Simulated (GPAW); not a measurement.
# Local fields in the response of NaI

NaI in the cubic space group Fm3̄m, a = 6.473 Å. The run used PBE in GPAW, with local fields in the random-phase approximation (RPA), on a mesh of 14 × 14 × 14 k-points, with Lorentzian lines of 0.20 eV full width, widened afterwards by a Gaussian of 0.29 eV to dampen the ripples of the k-mesh.

An outer field makes the electrons answer unevenly within the cell, and that unevenness acts back on them. Leaving it out gives the dashed curve.

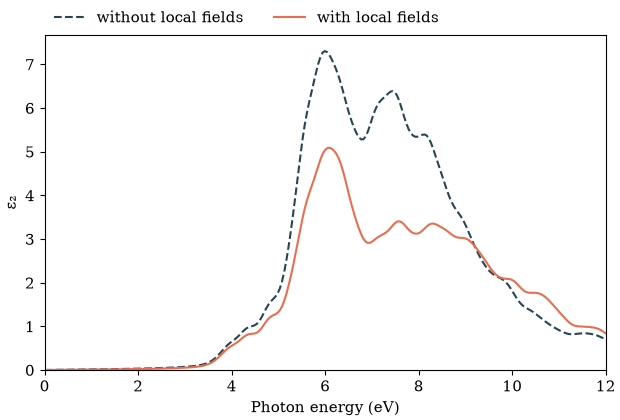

Local fields take the electrons' dielectric constant ε∞ from 3.71 to 3.04, a change of −18.0 %. Over the range shown they shrink the area under ε₂ by 27 %. The tallest peak of ε₂ stays near 6.1 eV while its height goes from 7.30 to 5.09.

Small bumps, above all near the onset, can be left over from the k-mesh. The attraction between electron and hole is left out; it would move strength to lower energies. Since PBE tends to underestimate gaps, a measured spectrum probably starts at higher energy, and what the run absorbs below the true gap is an error of the functional. Spin–orbit coupling, sizeable for I, isn't included.

Values given without a source come from calculations.

Wall times in the study that this comes from, which may hold more runs than are used here (GPAW, PBE, NaI, 2 atoms, cutoff 450 eV), all on 1 thread of AMD EPYC 7B13 (Zen 3), shared host:

| run | k-mesh | local-field cutoff | wall time |
| --- | --- | --- | --- |
| SCF | 6×6×6 | – | 5.1 s |
| states at fixed density | 14×14×14 | – | 1.8 min |
| dielectric function | 14×14×14 | 60 eV | 18 s |

Each time is that of one step. Some steps read the files of earlier runs, which need not all be listed here.
